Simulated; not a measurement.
Single-point calculation, with input and output: LaNiSi

- system: LaNiSi (I4₁md, 6 atoms in the cell)
- method: DFT PBE, scalar-relativistic, plane waves, PAW, spin-polarised

The structure derives from a Materials Project entry. Figures and captions count atoms from 1; the log counts them from 0 in places.

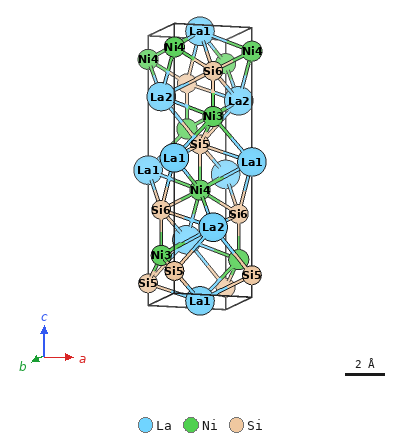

Figure 1. The structure as given in the input (ball-and-stick view of the cell 2 times as large as that of the calculation, set on its symmetry axes, seen at an oblique angle; atoms are numbered from 1 in the order of the input). An atom can appear more than once, as a periodic image.

Input:
```yaml
crystal:
  lattice:
    - [-2.09953553, 2.09953553, 7.0091793]
    - [2.09953553, -2.09953553, 7.0091793]
    - [2.09953553, 2.09953553, -7.0091793]
  atoms:
    - { symbol: La, position: [0.50182584, 0.50182584, 0.0] }
    - { symbol: La, position: [0.25182584, 0.75182584, 0.5] }
    - { symbol: Ni, position: [0.66263972, 0.16263972, 0.5], spin: 0.8 }
    - { symbol: Ni, position: [0.91263972, 0.91263972, 0.0], spin: 0.8 }
    - { symbol: Si, position: [0.08181063, 0.08181063, 0.0] }
    - { symbol: Si, position: [0.83181063, 0.33181063, 0.5] }
basis:
  ecutwfc: 420
kpoints:
  mp_grid: { grid: [6, 6, 6] }
hamiltonian:
  xc: pbe
scf:
  occupations: { method: gaussian, width: 0.1 }
  lower_state_search: "off"
output:
  forces: true
  stress: true
  eigenvalues: true
  populations: true
magnetization:
  spin_polarized: true
```

Run on 8 threads of Arm Neoverse V2, 24 GiB of memory available, shared host.

Run as:
```bash
dft run input.yaml --threads 8 --pin off --max-ram 14336MiB --backend cpu --events-out ev --progress --plain --runs-dir out
```

Log:
```
basis.fft_grid_basis auto: the FFT boxes are laid along the combinations [[1, 0, 1], [0, 1, 1], [0, 0, 1]] of the cell's own vectors, 4.199, 4.199 and 7.612 Å long. The dense box has 30×30×54 points. Along the cell's own vectors, as sized, it would have 54×54×54, 3.24 times as many. Of the 8 symmetry operations that the crystal satisfies within crystal.symmetry.tolerance (time reversal apart; of a slab, those that keep its plane) the dense box along the cell's own vectors carries 8, and the one as laid loses 6 of those. basis.fft_grid_basis: typed keeps the cell's own vectors: state it where this run's energies or levels are differenced outside the engine with another run's, or held beside a run that keeps those vectors.
La: projections on atomic orbitals take those of the free atom [Kr 4d10] 4f0 5s2 5p6 5d1 6s2, of charge +0.00 (hamiltonian.pseudopotentials.projection_atoms); the dataset's partial waves leave at most 1.9e-5 of an orbital's norm unspanned inside its sphere
Engine: dft, aarch64-unknown-linux-gnu
Pseudopotentials: kind: paw
Pseudopotential: La, paw, valence charge 11, recommended cutoff 420 eV (normal), La.paw
Pseudopotential: Ni, paw, valence charge 18, recommended cutoff 420 eV (normal), Ni.paw
Pseudopotential: Si, paw, valence charge 4, recommended cutoff 420 eV (normal), Si.paw
Functional definition: PBE
  parameter kappa = 0.804
  parameter beta = 0.06672455060314922
  exchange = pbe_x(kappa = kappa, mu = beta*pi^2/3)
  correlation = pbe_c(beta = beta)
Crystal: 6 atoms, lattice volume = 123.587 Å³
Basis set: ecut = 420 eV, 2411 PW (Γ), FFT grids on a1+a3, a2+a3, a3, exchange–correlation on 60×60×108 points (8 copies of the dense FFT grid, shifted against one another)
Bands: 41, of which v1, the nominal top of the filled ones, is band 33 counted from 1 (32 counted from 0)
Symmetry: 8 space group operations
Space group: I41md (ITA 109), of the structure as read, at distance tolerance 5.0e-5 Å
Magnetic group: BNS 109.239 (UNI 899), of the structure as read, at distance tolerance 5.0e-5 Å
k-points: 30 of 216 (time reversal used)
Non-local potential: La, projectors of the file, l = 0: 3, l = 1: 2, l = 2: 2, l = 3: 3
Non-local potential: Ni, projectors of the file, l = 0: 3, l = 1: 2, l = 2: 3, l = 3: 1
Non-local potential: Si, projectors of the file, l = 0: 2, l = 1: 2, l = 2: 2
PAW form: soft (Blöchl's): semilocal exchange-correlation on the pseudo side does not see the compensation charge
PAW one-centre angular grid: La, 590 points (default); XC on 64 Gauss nodes
PAW one-centre angular grid: Ni, 590 points (default); XC on 64 Gauss nodes
PAW one-centre angular grid: Si, 110 points (default); XC on 64 Gauss nodes
Initial density: superposition of atomic densities (chi_scale 0.1, normalization cell, long waves kept (reshape's long-wave potential 0.00 eV rms))
Starting moments: Σ|m| = 1.6 μB on 2 of 6 sites
Initial wavefunctions: pseudopotential atomic-orbital guess
Functional: x = pbe(κ = 0.804, μ = 0.2195149727645171), c = pbe(β = 0.06672455060314922)
SCF iter   1: F=—  HF=-25456.494669 eV  |F-HF|=—  |Δ(HF+E_count)|=         —  Δρ=7.61e-2 (↑7.61e-2 ↓4.94e-2)  dr2=1.36e1  dr2_m=2.30e-1  M=1.032 μB ∫|m|=1.212 μB  β_m=0.30  ethr=3.10e-3  ⟨swp⟩=6.2  Hψ=9811  notcnv=0
preconditioner: auto → Kerker (q_TF=auto, 2.457 Å⁻¹)  [metal: Δε(μ)=0.002 eV  Ē_g=7.693 eV  σ=0.100 eV  W_gap=0.01  n_scr=32 (ndim 8)  ℏωp=22.7 eV  f_vac=0.000  D(μ)=7.38/eV (n_scr^D=62)]
spin=Collinear: Kerker preconditioning applied to the charge; magnetization (m = ρ↑ − ρ↓) channel mixes plain (no charge-response kernel on spin).
SCF iter   2: F=—  HF=-25456.793936 eV  |F-HF|=—  |Δ(HF+E_count)|=   2.99e-1  Δρ=9.20e-2 (↑2.99e-2 ↓9.20e-2)  dr2=1.42e1  dr2_m=1.17e0  M=0.287 μB ∫|m|=0.408 μB  β_m=0.30  ethr=3.10e-3  ⟨swp⟩=3.9  Hψ=6645  notcnv=0  defer=121
SCF iter   3: F=—  HF=-25455.578632 eV  |F-HF|=—  |Δ(HF+E_count)|=    1.22e0  Δρ=3.13e-2 (↑1.35e-2 ↓3.13e-2)  dr2=1.06e0  dr2_m=4.70e-1  M=0.305 μB ∫|m|=0.484 μB  β_m=0.30  ethr=3.10e-3  ⟨swp⟩=3.1  Hψ=4438  notcnv=0  defer=140
SCF iter   4: F=—  HF=-25455.863914 eV  |F-HF|=—  |Δ(HF+E_count)|=   2.85e-1  Δρ=4.49e-2 (↑4.49e-2 ↓2.16e-2)  dr2=4.08e0  dr2_m=1.66e-1  M=0.372 μB ∫|m|=0.582 μB  β_m=0.30  ethr=1.60e-3  ⟨swp⟩=5.7  Hψ=6091  notcnv=0  defer=142
SCF iter   5: F=—  HF=-25455.594526 eV  |F-HF|=—  |Δ(HF+E_count)|=   2.69e-1  Δρ=1.86e-2 (↑8.93e-3 ↓1.86e-2)  dr2=1.29e-1  dr2_m=2.10e-1  M=0.239 μB ∫|m|=0.396 μB  β_m=0.30  ethr=1.60e-3  ⟨swp⟩=4.2  Hψ=4298  notcnv=0  defer=131
SCF iter   6: F=—  HF=-25455.588130 eV  |F-HF|=—  |Δ(HF+E_count)|=   6.40e-3  Δρ=1.23e-2 (↑1.23e-2 ↓8.89e-3)  dr2=1.46e-2  dr2_m=1.26e-1  M=0.211 μB ∫|m|=0.361 μB  β_m=0.30  ethr=1.96e-4  ⟨swp⟩=2.2  Hψ=4387  notcnv=0  defer=131
SCF iter   7: F=—  HF=-25455.604031 eV  |F-HF|=—  |Δ(HF+E_count)|=   1.59e-2  Δρ=1.19e-2 (↑1.19e-2 ↓5.34e-3)  dr2=4.82e-2  dr2_m=8.38e-2  M=0.182 μB ∫|m|=0.318 μB  β_m=0.30  ethr=2.21e-5  ⟨swp⟩=2.0  Hψ=4184  notcnv=0  defer=131
Mixer restart at iter 7: flushing history
spin-set hold released at iteration 7 (site moments contracting): the magnetisation degrees of freedom join the quasi-Newton model from the next iteration; the mixer history was flushed
SCF iter   8: F=—  HF=-25455.608824 eV  |F-HF|=—  |Δ(HF+E_count)|=   4.79e-3  Δρ=9.26e-3 (↑5.56e-3 ↓9.26e-3)  dr2=1.09e-2  dr2_m=6.19e-2  M=0.150 μB ∫|m|=0.268 μB  β_m=0.53  ethr=2.21e-5  ⟨swp⟩=2.0  Hψ=3447  notcnv=0  defer=131
SCF iter   9: F=—  HF=-25455.624937 eV  |F-HF|=—  |Δ(HF+E_count)|=   1.61e-2  Δρ=1.16e-2 (↑1.16e-2 ↓1.97e-3)  dr2=1.71e-1  dr2_m=2.71e-2  M=0.115 μB ∫|m|=0.215 μB  β_m=0.42  ethr=1.64e-5  ⟨swp⟩=2.1  Hψ=4693  notcnv=0  defer=131
SCF iter  10: F=—  HF=-25455.618471 eV  |F-HF|=—  |Δ(HF+E_count)|=   6.47e-3  Δρ=3.98e-3 (↑3.51e-4 ↓3.98e-3)  dr2=1.68e-2  dr2_m=3.97e-3  M=0.048 μB ∫|m|=0.101 μB  β_m=0.65  ethr=1.64e-5  ⟨swp⟩=2.2  Hψ=5071  notcnv=0  defer=132
SCF iter  11: F=—  HF=-25455.618372 eV  |F-HF|=—  |Δ(HF+E_count)|=   9.95e-5  Δρ=1.07e-3 (↑9.64e-5 ↓1.07e-3)  dr2=1.17e-3  dr2_m=3.31e-4  M=0.018 μB ∫|m|=0.041 μB  β_m=0.73  ethr=1.64e-5  ⟨swp⟩=1.5  Hψ=2828  notcnv=0  defer=132
SCF iter  12: F=—  HF=-25455.618432 eV  |F-HF|=—  |Δ(HF+E_count)|=   6.00e-5  Δρ=1.79e-4 (↑1.79e-4 ↓5.38e-5)  dr2=2.32e-5  dr2_m=1.22e-5  M=0.006 μB ∫|m|=0.014 μB  β_m=0.87  ethr=1.77e-6  ⟨swp⟩=1.6  Hψ=2908  notcnv=0  defer=132
SCF iter  13: F=—  HF=-25455.618454 eV  |F-HF|=—  |Δ(HF+E_count)|=   2.25e-5  Δρ=4.15e-5 (↑4.15e-5 ↓2.76e-5)  dr2=3.99e-7  dr2_m=1.26e-6  M=0.003 μB ∫|m|=0.006 μB  β_m=0.93  ethr=3.52e-8  ⟨swp⟩=2.0  Hψ=4305  notcnv=0  defer=132
SCF iter  14: F=—  HF=-25455.618458 eV  |F-HF|=—  |Δ(HF+E_count)|=   4.30e-6  Δρ=1.44e-5 (↑7.26e-6 ↓1.44e-5)  dr2=2.98e-7  dr2_m=5.88e-8  M=0.001 μB ∫|m|=0.001 μB  β_m=0.97  ethr=1.52e-10  ⟨swp⟩=15.2  Hψ=14742  notcnv=0
iter 15 did not close the SCF: its close was put off for a magnetic moment that had not settled (scf_convergence_deferred on its scf_iter line)
SCF iter  15: F=-25455.618459 eV  HF=-25455.618459 eV  |F-HF|=1.82e-9  |Δ(HF+E_count)|=   1.89e-7  Δρ=1.31e-6 (↑1.31e-6 ↓1.05e-6)  dr2=1.74e-9  dr2_m=1.23e-9  M=0.000 μB ∫|m|=0.000 μB  β_m=0.98  ethr=1.52e-10  ⟨swp⟩=3.2  Hψ=9384  notcnv=0
iter 16 did not close the SCF: its close was put off for a magnetic moment that had not settled (scf_convergence_deferred on its scf_iter line)
SCF iter  16: F=-25455.618459 eV  HF=-25455.618459 eV  |F-HF|=3.24e-10  |Δ(HF+E_count)|=   4.85e-9  Δρ=4.73e-7 (↑4.45e-7 ↓4.73e-7)  dr2=7.32e-10  dr2_m=7.68e-11  M=0.000 μB ∫|m|=0.000 μB  β_m=0.99  ethr=2.63e-12  ⟨swp⟩=2.0  Hψ=6600  notcnv=0
SCF iter  17: F=-25455.618459 eV  HF=-25455.618459 eV  |F-HF|=7.28e-12  |Δ(HF+E_count)|=  2.73e-10  Δρ=1.10e-7 (↑6.58e-8 ↓1.10e-7)  dr2=2.40e-11  dr2_m=4.37e-12  M=0.000 μB ∫|m|=0.000 μB  ethr=1.11e-12  ⟨swp⟩=1.3  Hψ=6075  notcnv=0
WARN: the starting moments were not kept: the SCF closed with an absolute magnetisation of 7.8e-6 μB, where they sum to 1.6 μB in size (2 sites). That is at most 0.1 of that sum. Measured as dr2_m measures the in/out step, that magnetisation stands 6.3e-12 eV from none, at or under the dr2_threshold of 1.0e-7 eV: it is no larger than a step whose dr2_m would equal this threshold. The system may hold no moment; this SCF shows only that its start led to no more than that. To try another start: raise the starting moments (crystal.atoms[].spin, magnetization.per_species, magnetization.initial_magnetization, or on a non-collinear deck that types none of these the spinor_matrix: blocks that start its atoms; where the total moment is fixed, keep their sum and leave initial_magnetization as it is; typed ones take the place of any that the run laid by itself, positive ones on a crystal's lanthanoids without a Hubbard term where scf.initial_density.shell_occupations: [] is typed) or, if the notice of its spin-set hold's release reads "site moments contracting" or "site moments show no strong build", lengthen the hold (scf.mixing.spin_hold: { on: { confirm: 4 } }). Each may lead to a state that holds a moment. A second SCF, from the converged charge density, with the starting moments and any scf.initial_density.shell_occupations laid on it anew, would have followed, and was not run: the deck does not ask for one (magnetization.retry_lost_moments is false, the default). To let it run, set magnetization.retry_lost_moments: true and run the deck again, where that key's refused combinations let it; where memory then withholds it, that run's warning says so.
SCF 1 converged in 17 iterations: F = -25455.618459 eV  dr2 = 2.40e-11
  greatest PAW one-centre occupation: 1.001 electrons in one spin orbital (limit 2), on the Ni atom at site 3 (counted from 0), in its partial waves of l = 1
```

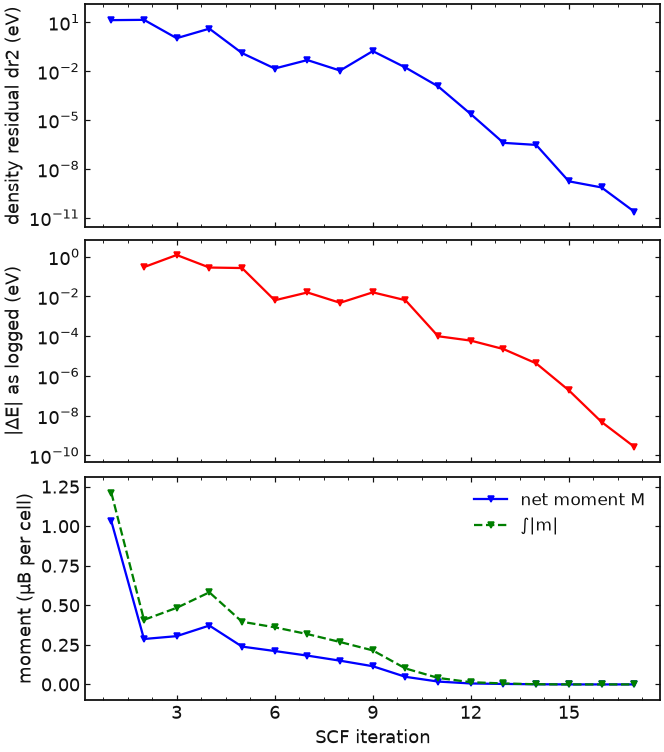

Figure 2. Convergence of the self-consistent field: density residual dr2, size of the energy change and magnetic moment against the SCF iteration. The residual falls unevenly and jumps up by a factor of two or more 3 times on the way down. The net moment goes from 1.0 to 0.0 μB per cell, and ∫|m| falls to zero.

```
SCF converged after 17 iterations
Magnetization: 0.0000 μB (33.0000 up, 33.0000 down)
Absolute magnetization: 0.0000 μB (∫|ρ↑−ρ↓|, with the PAW one-centre terms)
Spin contamination: 0.0000 ħ² per cell (⟨S²⟩ above its minimum at these occupations)
Per-site moments (μB) at R_I (Å): [(5.054500894221242e-7, 1.2707496320357687), (5.054500895109203e-7, 1.2707496320357687), (7.886599143264657e-7, 0.9782431234406843), (7.886599142619226e-7, 0.9782431234406843), (2.3848434133970815e-7, 0.9782431234406843), (2.3848434134307865e-7, 0.9782431234406843)]
Free energy (F): -25455.618459 eV
Harris-Foulkes:  -25455.618459 eV  (|F-HF|=7.28e-12)
Internal energy: -25455.596058 eV  (E = F + TS)
E sigma→0 (E₀):  -25455.607258 eV
Entropy (-TS):   -0.022401 eV (-3.733 meV/atom)
Fermi energy:    11.814781 eV
--- Per-component energies (eV) ---
  E_band       = -800.773082
  E_kinetic    = 1033.748229
  E_local      = -10646.825275  (includes V_loc(G=0)·N_el)
  E_nonlocal   = 1515.525771
  E_hartree    = 4547.799669
  E_xc         = -559.764450
  E_vxc        = -608.690250  (∫ρ·V_xc dr)
  E_paw        = -15121.548091  (= ΣΔE_a)
  E_vpaw       = -1190.131552  (= ΣTr[D̂ρ^β])
  E_aug_tail   = 0.000984  (compensation charges beyond the density's cutoff)
  E_ewald      = -6224.532894
  E_smearing   = -0.022401  (= −TS)
  E_closure    = 0.000000  (closes the sum)
  Σ components = -25455.618459   (vs F -25455.618459, Δ=0.00e0)
--- Forces (eV/Å), atoms counted from 1 ---
  atom   1  La     0.00000000    -0.00000000     0.02229762
  atom   2  La     0.00000000     0.00000000     0.02229762
  atom   3  Ni     0.00000000     0.00000000    -0.00656444
  atom   4  Ni     0.00000000    -0.00000000    -0.00656444
  atom   5  Si    -0.00000000     0.00000000    -0.01573291
  atom   6  Si    -0.00000000     0.00000000    -0.01573291
  max |Σ_I F_I| component: 5.56e-7 eV/Å
--- Stress (GPa, compression-positive) ---
       -0.408806      -0.000000      -0.000000
       -0.000000      -0.408806       0.000000
       -0.000000       0.000000      -0.179279
  P = ⅓ Tr σ = -0.3323 GPa (-3.323 kbar)
--- Band table (eV; the first three rows and the last of 60) ---
  k-point 0 ↑: bands = ["-91.1958", "-91.1958", "-51.6481", "-51.6478", "-51.6293", "-51.6293", "-51.5118", "-51.5118", "-20.3712", "-20.3178", "-4.5523", "-4.0177", "-4.0177", "-3.9804", "-3.9804", "-3.9148", "3.0849", "4.8255", "7.5362", "8.7894", "9.2866", "9.2866", "9.5790", "9.6909", "9.9130", "9.9130", "9.9590", "10.1514", "10.2738", "11.4328", "11.4328", "12.0238", "12.0302", "12.0302", "12.4234", "12.4380", "13.8676", "13.8920", "13.9799", "14.0187", "14.0187"]
  k-point 1 ↑: bands = ["-91.1958", "-91.1958", "-51.6480", "-51.6478", "-51.6293", "-51.6293", "-51.5118", "-51.5118", "-20.3575", "-20.3119", "-4.4821", "-4.1261", "-4.1046", "-4.1001", "-4.0544", "-3.9047", "3.6180", "4.8613", "7.8585", "8.9256", "8.9990", "9.0885", "9.4816", "9.6140", "9.8804", "9.9191", "10.0745", "10.0836", "10.2477", "10.7566", "10.8252", "11.3320", "11.8730", "12.5150", "13.0646", "13.2591", "13.2830", "13.5917", "13.7626", "14.0289", "14.2208"]
  k-point 2 ↑: bands = ["-91.1958", "-91.1958", "-51.6480", "-51.6478", "-51.6293", "-51.6293", "-51.5118", "-51.5118", "-20.3285", "-20.3029", "-4.3736", "-4.2910", "-4.2730", "-4.2323", "-4.1454", "-3.9493", "4.3361", "4.7142", "7.7375", "8.7286", "9.0491", "9.2712", "9.4604", "9.6911", "9.9258", "10.0791", "10.0892", "10.2798", "10.3671", "10.4018", "10.5181", "10.8879", "11.4952", "11.5613", "12.4382", "12.7417", "13.8997", "13.9800", "14.0577", "14.2643", "14.2658"]
  k-point 29 ↓: bands = ["-91.1958", "-91.1958", "-51.6479", "-51.6479", "-51.6292", "-51.6292", "-51.5118", "-51.5118", "-20.3446", "-20.3446", "-4.2507", "-4.2507", "-4.0616", "-4.0616", "-3.9351", "-3.9351", "3.8457", "3.8457", "8.3974", "8.3974", "9.1331", "9.1331", "9.6564", "9.6564", "10.0534", "10.0534", "10.0662", "10.0662", "10.7316", "10.7316", "11.5148", "11.5148", "11.9597", "11.9597", "12.2434", "12.2434", "13.9733", "13.9733", "14.0517", "14.0517", "14.2439"]
--- Löwdin populations: 6 sites ---
  site symbol       q [e]    m [muB]
     0     La     10.8535     0.0000
     1     La     10.8535     0.0000
     2     Ni     17.5265     0.0000
     3     Ni     17.5265     0.0000
     4     Si      4.4293     0.0000
     5     Si      4.4293     0.0000
  spilling = 0.005778 (of n_electrons = 66.000000)
```

File populations.tsv:
```
# site	symbol	l	j	q_up	q_dn
# orbitals = lowdin
# n_electrons = 66.000000
# spilling = 0.005778
# projection_atom_La: [Kr 4d10] 4f0 5s2 5p6 5d1 6s2
0	La	0_5S	-	0.969700	0.969700
0	La	0_6S	-	0.253891	0.253891
0	La	1_5P	-	2.977507	2.977507
0	La	2_5D	-	1.122196	1.122194
0	La	3_4F	-	0.103443	0.103443
1	La	0_5S	-	0.969700	0.969700
1	La	0_6S	-	0.253891	0.253891
1	La	1_5P	-	2.977507	2.977507
1	La	2_5D	-	1.122196	1.122194
1	La	3_4F	-	0.103443	0.103443
2	Ni	0_3S	-	0.994473	0.994473
2	Ni	0_4S	-	0.321375	0.321375
2	Ni	1_3P	-	2.996843	2.996843
2	Ni	2_3D	-	4.450558	4.450557
3	Ni	0_3S	-	0.994473	0.994473
3	Ni	0_4S	-	0.321375	0.321375
3	Ni	1_3P	-	2.996843	2.996843
3	Ni	2_3D	-	4.450558	4.450557
4	Si	0_3S	-	0.678417	0.678417
4	Si	1_3P	-	1.536258	1.536257
5	Si	0_3S	-	0.678417	0.678417
5	Si	1_3P	-	1.536258	1.536257
```

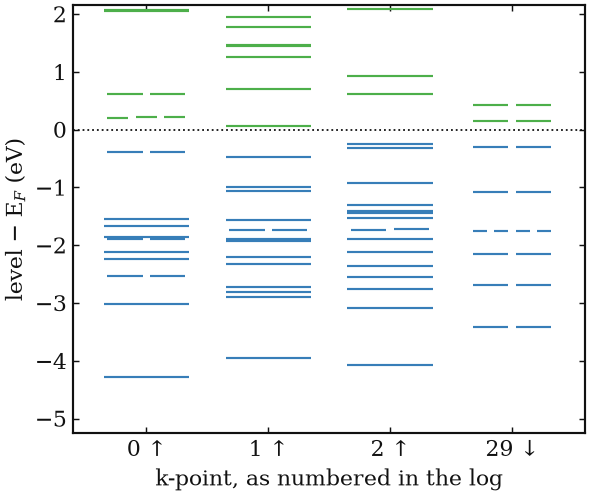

Figure 3. Kohn–Sham levels near the Fermi level (dotted) at the few k-points that the log prints; levels within 0.02 eV of each other stand side by side. The system is metallic on the full mesh.

Summary:

| quantity | value |
| --- | --- |
| outcome | converged |
| space group (tolerance 0.01 Å) | I4₁md (109) |
| electrons treated | 66 |
| free energy | −25455.6185 eV |
| Fermi energy | 11.815 eV |
| gap on the k-point mesh | none (metallic) |
| net moment of the cell | 0.00 μB |
| integrated absolute moment | 0.00 μB |
| pressure | −0.33 GPa |
| largest force (length of the vector) | 0.022 eV/Å |
| wall time | 8.3 s (CPU time 63 s) |
| peak memory | 0.69 GiB |

Notes:

The electronic state found may not be the lowest one. The program warns: some starting moments were not kept.
